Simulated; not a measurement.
# GaBHOF: single points with varied inputs

How do the results and run time of GaBHOF respond when the settings are drawn wide?

Method: the settings change from run to run; program: unnamed code, Gaussian basis.

## (1) The relaxed structure

The structure was relaxed beforehand with PBE0-D4/def2-TZVP.

SMILES `F[B]1[O][GaH]1`, 5 atoms, charge 0, spin multiplicity 1.

Atoms are counted from 1 here; the program's logs count them from 0.

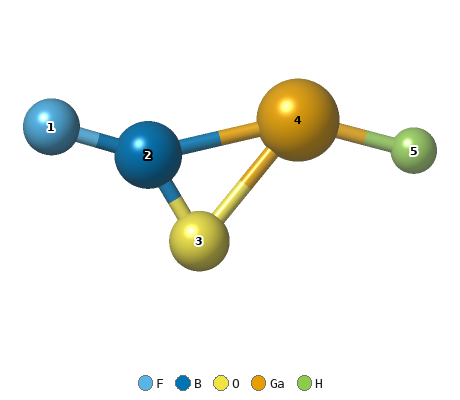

The geometry (colours as in the key); atoms are numbered from 1 in the order of the file.

## (2) BCCD(T)/def2-SVP

Options: charge +1, multiplicity 2, atoms shaken by 0.15 Å, density fitting with cc-pVTZ-jkfit, correlated electrons set to all.

The input, in.yaml:

```yaml
crystal:
  periodic: [false, false, false]
  atoms:
    - {symbol: F, position_ang: [0.959024, -1.351827, 1.225991]}
    - {symbol: B, position_ang: [0.254363, -0.817904, 0.651635]}
    - {symbol: O, position_ang: [0.197475, -0.886034, -0.533758]}
    - {symbol: Ga, position_ang: [-0.156291, 0.739467, -0.151250]}
    - {symbol: H, position_ang: [-1.027320, 1.962494, -1.301912]}
basis:
  gaussian: {orbitals: def2-SVP, fitting: {mean_field: cc-pVTZ-jkfit}}
total_charge: 1
magnetization: {spin_polarized: true, initial_magnetization: 1}
hamiltonian: {xc: {name: HF}}
correlation: {method: bccd_t, electrons: all}
```

Started as:

```sh
$ dft run in.yaml --threads 2 --pin off --events-out ev --progress --plain --max-ram 4352MiB
```

What it wrote, cut to the lines that bear on the results:

```text
Functional definition: HF
  name "HF"
  cite "Fock, Z. Phys. 61, 126 (1930) doi:10.1007/BF01340294"
  parent pbe
[...]
474 factors; integrals over basis functions are off by at most 1.0e-1 eV
[...]
mean field -57742.01499392 eV, -2121.9799120831 hartree, gradient 1.5e-6 eV, S^2 0.810680; 4 other end points of the search recorded, 0 dependent functions left out
determinant -57742.01499392 eV, -2121.9799120831 hartree, with singles and doubles -57760.08515905 eV, -2122.6439784033 hartree
determinant -57739.07976193 eV, -2121.8720442969 hartree, with singles and doubles -57757.11570643 eV, -2122.5348530321 hartree
reference -57742.01499392 eV, -2121.9799120831 hartree; 27, 26 occupied and 52, 53 virtual orbitals, 474 factors
second order -18.16720407 eV of doubles, -0.00000000 eV of singles
cycle   1  -17.99419229 eV  change    7.6e-2 eV  update   1.9e-2
[...]
cycle  10  -17.98695206 eV  change    1.5e-5 eV  update   3.4e-5
perturbative correction -0.66642204 eV, -0.0244905581 hartree
Total energy: -57760.66836802 eV, -2122.6654109374 hartree
```

It took 94 s on 2 threads of Arm Neoverse V1, shared host; peak memory 1.2 GiB.

⟨S²⟩ 0.811.

## (3) PBE/6-31G

This run has charge -1, multiplicity 2, restricted open-shell orbitals, density fitting with cc-pVTZ-jkfit, D4 dispersion, high accuracy.

The input, in.yaml:

```yaml
crystal:
  periodic: [false, false, false]
  atoms:
    - {symbol: F, position_ang: [1.121075, -1.316404, 1.470275]}
    - {symbol: B, position_ang: [0.468402, -0.664602, 0.538210]}
    - {symbol: O, position_ang: [-0.042913, -0.930213, -0.627323]}
    - {symbol: Ga, position_ang: [-0.361332, 1.015520, -0.168286]}
    - {symbol: H, position_ang: [-1.135334, 1.822098, -1.254275]}
basis:
  gaussian: {orbitals: 6-31G, fitting: {mean_field: cc-pVTZ-jkfit}}
total_charge: -1
magnetization: {spin_polarized: false, initial_magnetization: 1}
hamiltonian: {xc: {name: PBE}, dispersion: d4}
accuracy: high
output: {forces: true}
```

Launched as before.

What it wrote, cut to the lines that bear on the results:

```text
Functional definition: PBE
  name "PBE"
  cite "Perdew, Burke & Ernzerhof, Phys. Rev. Lett. 77, 3865 (1996) doi:10.1103/PhysRevLett.77.3865"
  parent pbe
[...]
474 factors; integrals over basis functions are off by at most 2.5e-2 eV
[...]
mean field -57811.93606169 eV, -2124.5494639295 hartree, gradient 5.0e-8 eV, S^2 0.750000; 4 other end points of the search recorded, 0 dependent functions left out
[...]
reference -57811.93606548 eV, -2124.5494640687 hartree; 28, 27 occupied and 30, 31 virtual orbitals, 474 factors
Total energy: -57812.04131867 eV, -2124.5533320521 hartree
Atom 0 at     1.121075    -1.316404     1.470275 Å, force     1.551944    -1.725527     2.117280 eV/Å
Atom 1 at     0.468402    -0.664602     0.538210 Å, force    -1.051119     2.654254    -0.600217 eV/Å
Atom 2 at    -0.042913    -0.930213    -0.627323 Å, force    -0.418980    -2.113291    -2.019048 eV/Å
Atom 3 at    -0.361332     1.015520    -0.168286 Å, force     0.035935     1.049861     0.660681 eV/Å
Atom 4 at    -1.135334     1.822098    -1.254275 Å, force    -0.117779     0.134703    -0.158696 eV/Å
Dipole moment:     0.107407    -0.112439     0.150381 e Å
```

Run time: 4.8 s. Hardware: 2 threads of Arm Neoverse V1, shared host.

Largest force 3.141 eV/Å.

## (4) PBEsol/6-31G*

Set apart from the defaults: D3(BJ) with three-body dispersion.

Changes to in.yaml since step 3:

```diff
@@ -9,7 +9,3 @@
 basis:
-  gaussian: {orbitals: 6-31G, fitting: {mean_field: cc-pVTZ-jkfit}}
-total_charge: -1
-magnetization: {spin_polarized: false, initial_magnetization: 1}
-hamiltonian: {xc: {name: PBE}, dispersion: d4}
-accuracy: high
-output: {forces: true}
+  gaussian: {orbitals: "6-31G*"}
+hamiltonian: {xc: {name: PBEsol}, dispersion: d3bjatm}
```

Launched as before.

What it wrote:

```text
Functional definition: PBEsol
  name "PBEsol"
  cite "Perdew et al., Phys. Rev. Lett. 100, 136406 (2008) doi:10.1103/PhysRevLett.100.136406"
  cite "Perdew, Burke & Ernzerhof, Phys. Rev. Lett. 77, 3865 (1996) doi:10.1103/PhysRevLett.77.3865"
  parent pbesol
  exchange = pbesol_x
  correlation = pbesol_c
836 factors; their error is unknown
mean field evaluation 1: about -57750.4560 eV, gradient 6.6e1 eV
mean field evaluation 2: about -57620.8765 eV, gradient 2.1e2 eV
mean field evaluation 4: about -57755.8900 eV, gradient 3.4e1 eV
mean field evaluation 8: about -57758.1631 eV, gradient 2.3e-1 eV
mean field evaluation 16: about -57758.1293 eV, gradient 1.1e-4 eV
mean field -57758.12928091 eV, -2122.5721012073 hartree, gradient 1.2e-5 eV, S^2 0.000000; 0 other end points of the search recorded, 0 dependent functions left out
reference -57758.12932632 eV, -2122.5721028762 hartree; 27, 27 occupied and 55, 55 virtual orbitals, 836 factors
Total energy: -57758.15570912 eV, -2122.5730724263 hartree
```

Wall time 1.2 s (2 threads of Arm Neoverse V1, shared host).

## (5) LC-wPBE/cc-pVTZ-DK

Changes to in.yaml since step 4:

```diff
@@ -9,3 +9,3 @@
 basis:
-  gaussian: {orbitals: "6-31G*"}
-hamiltonian: {xc: {name: PBEsol}, dispersion: d3bjatm}
+  gaussian: {orbitals: cc-pVTZ-DK}
+hamiltonian: {xc: {name: LC-wPBE}}
```

The command is unchanged.

What it wrote, cut to the lines that bear on the results:

```text
Functional definition: LC-wPBE
  name "LC-wPBE"
  cite "Vydrov & Scuseria, J. Chem. Phys. 125, 234109 (2006) doi:10.1063/1.2409292"
  cite "Heyd & Scuseria, J. Chem. Phys. 120, 7274 (2004) doi:10.1063/1.1668634"
  cite "Ernzerhof & Perdew, J. Chem. Phys. 109, 3313 (1998) doi:10.1063/1.476928"
  cite "Perdew, Burke & Ernzerhof, Phys. Rev. Lett. 77, 3865 (1996) doi:10.1103/PhysRevLett.77.3865"
  parent pbe
[...]
956 factors; their error is unknown
271 factors; integrals over basis functions are off by at most 1.6e-5 eV
[...]
mean field -58350.69557324 eV, -2144.3485107945 hartree, gradient 3.7e-5 eV, S^2 0.000000; 0 other end points of the search recorded, 0 dependent functions left out
reference -58350.69557325 eV, -2144.3485107948 hartree; 27, 27 occupied and 120, 120 virtual orbitals, 956 factors
Total energy: -58350.69557325 eV, -2144.3485107948 hartree
Relativity: scalar
```

Wall time 3.4 s (2 threads of Arm Neoverse V1, shared host).

## (6) wB97M-V/def2-SVP

Set apart from the defaults: charge -1, multiplicity 2, atoms shaken by 0.08 Å.

The input, in.yaml:

```yaml
crystal:
  periodic: [false, false, false]
  atoms:
    - {symbol: F, position_ang: [1.180882, -1.445920, 1.359924]}
    - {symbol: B, position_ang: [0.626969, -0.629453, 0.434985]}
    - {symbol: O, position_ang: [0.097139, -0.887654, -0.622475]}
    - {symbol: Ga, position_ang: [-0.450719, 1.115398, -0.085607]}
    - {symbol: H, position_ang: [-1.092361, 1.839261, -1.332627]}
basis:
  gaussian: {orbitals: def2-SVP}
total_charge: -1
magnetization: {spin_polarized: true, initial_magnetization: 1}
hamiltonian: {xc: {name: wB97M-V}}
output: {forces: true}
```

The command is unchanged.

What it wrote, cut to the lines that bear on the results:

```text
Functional definition: wB97M-V
  name "wB97M-V"
  cite "Mardirossian & Head-Gordon, J. Chem. Phys. 144, 214110 (2016) doi:10.1063/1.4952647"
  cite "Becke, J. Chem. Phys. 107, 8554 (1997) doi:10.1063/1.475007"
  cite "Vydrov & Van Voorhis, J. Chem. Phys. 133, 244103 (2010) doi:10.1063/1.3521275"
  # Of w^i u^j: cxij and so on, Table III.
[...]
  gx(w, u) = 1 - cx + cx01*u + cx10*w
  gss(w, u) = css00 + css04*u^4 + css10*w + css20*w^2 + css43*w^4*u^3
  gos(w, u) = cos00 + cos10*w + (cos20 + cos21*u)*w^2 + (cos60 + cos61*u)*w^6
[...]
      + integral(e_c_pw_mod_opposite_spin*gos(b97_w_opposite, b97_u_opposite)) + vv10(b, c)
769 factors; integrals over basis functions are off by at most 8.5e-4 eV
191 factors; integrals over basis functions are off by at most 5.0e-6 eV
[...]
mean field -57821.14173031 eV, -2124.8877660113 hartree, gradient 4.6e-5 eV, S^2 0.752855; 2 other end points of the search recorded, 0 dependent functions left out
[...]
reference -57821.14176852 eV, -2124.8877674156 hartree; 28, 27 occupied and 51, 52 virtual orbitals, 769 factors
Total energy: -57821.14176852 eV, -2124.8877674156 hartree
Atom 0 at     1.180882    -1.445920     1.359924 Å, force     0.398612     0.107110     0.441658 eV/Å
Atom 1 at     0.626969    -0.629453     0.434985 Å, force     1.936323     1.939049     3.958601 eV/Å
Atom 2 at     0.097139    -0.887654    -0.622475 Å, force    -2.600288    -1.865707    -5.125265 eV/Å
Atom 3 at    -0.450719     1.115398    -0.085607 Å, force    -0.179506    -0.354001     1.109441 eV/Å
Atom 4 at    -1.092361     1.839261    -1.332627 Å, force     0.444858     0.173548    -0.384435 eV/Å
Dipole moment:     0.167440     0.027223     0.045114 e Å
```

Wall time 17 s (2 threads of Arm Neoverse V1, shared host).

Largest force 6.042 eV/Å, ⟨S²⟩ 0.753.

## (7) RPBE/cc-pVDZ

Options: atoms shaken by 0.03 Å, D4 dispersion, high accuracy, the search for lower states set to light.

The input, in.yaml:

```yaml
crystal:
  periodic: [false, false, false]
  atoms:
    - {symbol: F, position_ang: [1.091676, -1.304674, 1.448642]}
    - {symbol: B, position_ang: [0.479495, -0.640586, 0.515154]}
    - {symbol: O, position_ang: [-0.014411, -0.905592, -0.696910]}
    - {symbol: Ga, position_ang: [-0.344862, 1.057314, -0.164716]}
    - {symbol: H, position_ang: [-1.167421, 1.787165, -1.226943]}
basis:
  gaussian: {orbitals: cc-pVDZ}
hamiltonian: {xc: {name: RPBE}, dispersion: d4}
accuracy: high
scf: {lower_state_search: light}
```

The command is unchanged.

What it wrote:

```text
Functional definition: RPBE
  name "RPBE"
  cite "Hammer, Hansen & Nørskov, Phys. Rev. B 59, 7413 (1999) doi:10.1103/PhysRevB.59.7413"
  cite "Perdew, Burke & Ernzerhof, Phys. Rev. Lett. 77, 3865 (1996) doi:10.1103/PhysRevLett.77.3865"
  parameter kappa = 0.804
  parameter beta = 0.06672455060314922
  exchange = rpbe_x(kappa = kappa, mu = beta*pi^2/3)
  correlation = pbe_c(beta = beta)
1588 factors; integrals over basis functions are off by at most 4.4e-9 eV
mean field evaluation 1: about -57824.9187 eV, gradient 6.3e1 eV
mean field evaluation 2: about -57684.6287 eV, gradient 2.0e2 eV
mean field evaluation 4: about -57831.3725 eV, gradient 3.0e1 eV
mean field evaluation 8: about -57833.1215 eV, gradient 2.3e-1 eV
mean field evaluation 16: about -57833.1175 eV, gradient 1.7e-5 eV
mean field -57833.11752028 eV, -2125.3278681753 hartree, gradient 2.9e-8 eV, S^2 0.000000; 0 other end points of the search recorded, 0 dependent functions left out
reference -57833.11752362 eV, -2125.3278682982 hartree; 27, 27 occupied and 47, 47 virtual orbitals, 1588 factors
Total energy: -57833.43710907 eV, -2125.3396128466 hartree
```

It took 3.7 s on 2 threads of Arm Neoverse V1, shared host.

## (8) wB97X-V/cc-pVDZ

Options: multiplicity 3, atoms shaken by 0.15 Å, relativity set to none.

The input, in.yaml:

```yaml
crystal:
  periodic: [false, false, false]
  atoms:
    - {symbol: F, position_ang: [1.121870, -1.374727, 1.545399]}
    - {symbol: B, position_ang: [0.380403, -0.447759, 0.746296]}
    - {symbol: O, position_ang: [-0.243165, -0.956830, -0.605533]}
    - {symbol: Ga, position_ang: [-0.339948, 0.928145, -0.116845]}
    - {symbol: H, position_ang: [-1.163491, 1.971191, -1.401083]}
basis:
  gaussian: {orbitals: cc-pVDZ}
magnetization: {spin_polarized: true, initial_magnetization: 2}
hamiltonian: {xc: {name: wB97X-V}, pseudopotentials: {relativity: none}}
```

Same command.

What it wrote, cut to the lines that bear on the results:

```text
Functional definition: wB97X-V
  name "wB97X-V"
  cite "Mardirossian & Head-Gordon, Phys. Chem. Chem. Phys. 16, 9904 (2014) doi:10.1039/C3CP54374A"
  cite "Becke, J. Chem. Phys. 107, 8554 (1997) doi:10.1063/1.475007"
  cite "Vydrov & Van Voorhis, J. Chem. Phys. 133, 244103 (2010) doi:10.1063/1.3521275"
[...]
      + integral(e_c_pw_opposite_spin*poly(b97_u_opposite, cos0, cos1)) + vv10(b, c)
753 factors; integrals over basis functions are off by at most 8.8e-4 eV
193 factors; integrals over basis functions are off by at most 5.6e-6 eV
[...]
mean field -57823.57107250 eV, -2124.9770426901 hartree, gradient 2.6e-5 eV, S^2 2.012268; 6 other end points of the search recorded, 0 dependent functions left out
reference -57823.57107208 eV, -2124.9770426746 hartree; 28, 26 occupied and 46, 48 virtual orbitals, 753 factors
Total energy: -57823.57107208 eV, -2124.9770426746 hartree
```

Wall time 21 s (2 threads of Arm Neoverse V1, shared host).

⟨S²⟩ 2.012.

## (9) r2SCAN50/x2c-TZVPPall

This run has multiplicity 3, atoms shaken by 0.08 Å, D3(BJ) dispersion.

The input, in.yaml:

```yaml
crystal:
  periodic: [false, false, false]
  atoms:
    - {symbol: F, position_ang: [1.137056, -1.473368, 1.535363]}
    - {symbol: B, position_ang: [0.458578, -0.585787, 0.482007]}
    - {symbol: O, position_ang: [-0.001448, -0.940268, -0.692894]}
    - {symbol: Ga, position_ang: [-0.415687, 0.918911, -0.118103]}
    - {symbol: H, position_ang: [-1.138990, 1.771246, -1.292482]}
basis:
  gaussian: {orbitals: x2c-TZVPPall}
magnetization: {spin_polarized: true, initial_magnetization: 2}
hamiltonian: {xc: {name: r2SCAN50}, dispersion: d3bj}
```

Launched as before.

What it wrote, cut to the lines that bear on the results:

```text
Warning: the engine holds no damping parameters fitted to this dispersion correction and functional, so the run takes those fitted to r2scan50 beside the three-body term, which d3bj leaves out (hamiltonian.dispersion, under Limitations)
Functional definition: r2SCAN50
  name "r2SCAN50"
  cite "Bursch, Neugebauer, Ehlert & Grimme, J. Chem. Phys. 156, 134105 (2022) doi:10.1063/5.0086040"
  cite "Furness, Kaplan, Ning, Perdew & Sun, J. Phys. Chem. Lett. 11, 8208 (2020) doi:10.1021/acs.jpclett.0c02405"
  cite "Furness, Kaplan, Ning, Perdew & Sun, J. Phys. Chem. Lett. 11, 9248 (2020) doi:10.1021/acs.jpclett.0c03077"
  parent r2scan
[...]
1071 factors; their error is unknown
[...]
mean field -58349.37404065 eV, -2144.2999453678 hartree, gradient 2.3e-5 eV, S^2 2.022756; 2 other end points of the search recorded, 0 dependent functions left out
reference -58349.37404868 eV, -2144.2999456628 hartree; 28, 26 occupied and 127, 129 virtual orbitals, 1071 factors
Total energy: -58349.39717625 eV, -2144.3007955853 hartree
Relativity: scalar
```

It took 18 s on 2 threads of Arm Neoverse V1, shared host; peak memory 0.49 GiB.

⟨S²⟩ 2.023.

## (10) RPBE/def2-mTZVP

Options: unrestricted orbitals, high accuracy.

The input, in.yaml:

```yaml
crystal:
  periodic: [false, false, false]
  atoms:
    - {symbol: F, position_ang: [1.121075, -1.316404, 1.470275]}
    - {symbol: B, position_ang: [0.468402, -0.664602, 0.538210]}
    - {symbol: O, position_ang: [-0.042913, -0.930213, -0.627323]}
    - {symbol: Ga, position_ang: [-0.361332, 1.015520, -0.168286]}
    - {symbol: H, position_ang: [-1.135334, 1.822098, -1.254275]}
basis:
  gaussian: {orbitals: def2-mTZVP}
magnetization: {spin_polarized: true, initial_magnetization: 0}
hamiltonian: {xc: {name: RPBE}}
accuracy: high
output: {forces: true}
```

Launched as before.

What it wrote, cut to the lines that bear on the results:

```text
Functional definition: RPBE
  name "RPBE"
  cite "Hammer, Hansen & Nørskov, Phys. Rev. B 59, 7413 (1999) doi:10.1103/PhysRevB.59.7413"
  cite "Perdew, Burke & Ernzerhof, Phys. Rev. Lett. 77, 3865 (1996) doi:10.1103/PhysRevLett.77.3865"
[...]
1901 factors; integrals over basis functions are off by at most 4.4e-9 eV
[...]
mean field -57836.01804124 eV, -2125.4344603544 hartree, gradient 3.9e-8 eV, S^2 0.000000; 0 other end points of the search recorded, 0 dependent functions left out
[...]
reference -57836.01804484 eV, -2125.4344604868 hartree; 27, 27 occupied and 74, 74 virtual orbitals, 1901 factors
Total energy: -57836.01804484 eV, -2125.4344604868 hartree
Atom 0 at     1.121075    -1.316404     1.470275 Å, force     0.538438    -0.497067     0.791232 eV/Å
Atom 1 at     0.468402    -0.664602     0.538210 Å, force     0.008656     0.422156     0.254832 eV/Å
Atom 2 at    -0.042913    -0.930213    -0.627323 Å, force    -0.354406    -0.708385    -1.102396 eV/Å
Atom 3 at    -0.361332     1.015520    -0.168286 Å, force    -0.015964     0.639936     0.327181 eV/Å
Atom 4 at    -1.135334     1.822098    -1.254275 Å, force    -0.176724     0.143360    -0.270849 eV/Å
Dipole moment:    -0.124548     0.478617     0.020962 e Å
```

Run time: 8.5 s. Hardware: 2 threads of Arm Neoverse V1, shared host.

Largest force 1.357 eV/Å, dipole 2.38 D, ⟨S²⟩ 0.000.

## (11) All runs side by side

```csv
level,charge,multiplicity,geometry,functions,energy (eV),time
BCCD(T)/def2-SVP,1,2,shaken,79,-57760.668,94 s
PBE/6-31G,-1,2,relaxed,58,-57812.041,4.8 s
PBEsol/6-31G*,0,1,relaxed,82,-57758.156,1.2 s
LC-wPBE/cc-pVTZ-DK,0,1,relaxed,147,-58350.696,3.4 s
wB97M-V/def2-SVP,-1,2,shaken,79,-57821.142,17 s
RPBE/cc-pVDZ,0,1,shaken,74,-57833.437,3.7 s
wB97X-V/cc-pVDZ,0,3,shaken,74,-57823.571,21 s
r2SCAN50/x2c-TZVPPall,0,3,shaken,155,-58349.397,18 s
RPBE/def2-mTZVP,0,1,relaxed,101,-57836.018,8.5 s
```

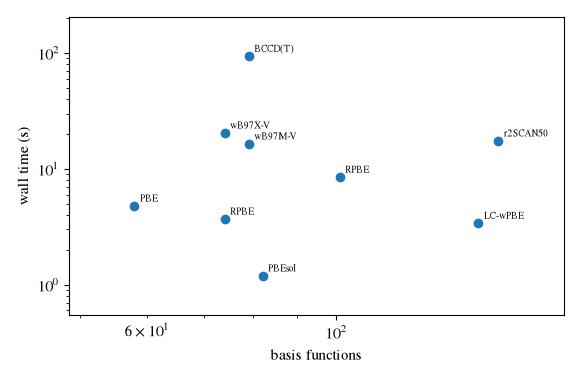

Wall time against the number of basis functions (shared host).

## (12) Results

```
                                         quantity                   value
                                             runs                       9
                                         quickest    PBEsol/6-31G*, 1.2 s
                                          slowest  BCCD(T)/def2-SVP, 94 s
spread of total energies, same state and geometry                592.5 eV
```

**Reading.** Run time spans a factor of 78, from PBEsol/6-31G* to BCCD(T)/def2-SVP. Total energies of the same state differ by 593 eV between levels (basis, cores and relativity included), so only differences within one level mean anything. At the PBE0-D4/def2-TZVP geometry and in the same state, other levels leave forces up to 1.36 eV/Å (RPBE/def2-mTZVP).
